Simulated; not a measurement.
# A sum rule for GeSe

GeSe in the orthorhombic space group Pnma, with a = 10.790 Å, b = 3.820 Å and c = 4.380 Å. The response was computed with LDA, for independent particles, on a mesh of 2 × 6 × 6 k-points, with Gaussian lines of 0.25 eV full width. The field points along the crystal's 4.38 Å period.

All transitions between bands add to the electrons' share of the dielectric constant, ε∞, each weighted by the inverse of its energy.

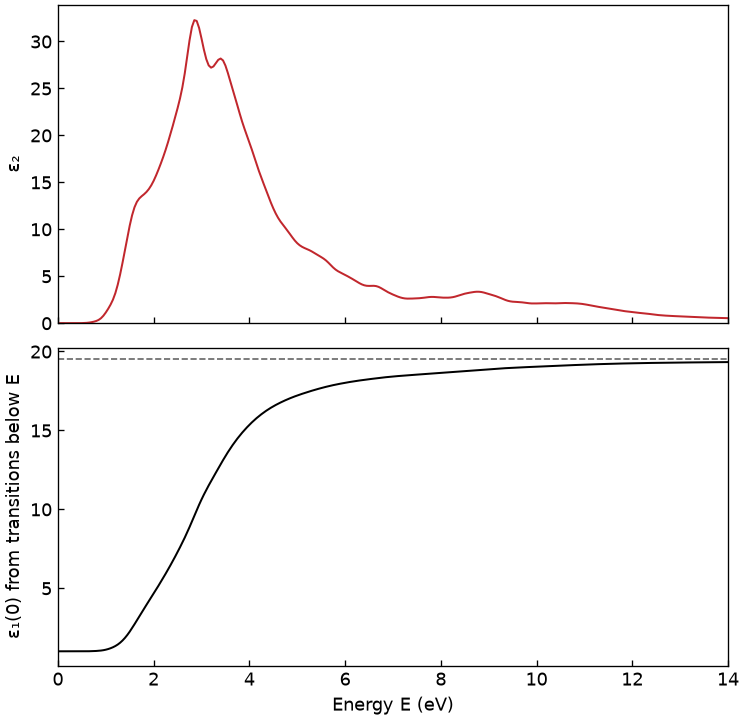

The lower curve adds up the transitions by ε₁(0) = 1 + (2/π) ∫ ε₂(E)/E dE, from zero to the energy on the axis. The dashed line marks where the run's own curve of ε₁ starts, 19.51. Half of what exceeds 1 is reached at 2.9 eV; transitions above 8 eV add 0.86. The integral ends at 19.33, within one per cent of that line. Weighted with E instead of 1/E, the same integral counts electrons: up to 14 eV it comes to 8.6 electrons for each GeSe.

Without local fields ε∞ as a rule comes out larger than with them. LDA as a rule gives too small a gap, and with it too large a dielectric constant.

Cost of the run (SCF and optical response, LDA, GeSe, 8 atoms, k-mesh 2×6×5, cutoff 420 eV, dense mesh 2×6×6): 4 min of wall time on 4 threads of AMD EPYC 7R43 (Zen 3), shared host.
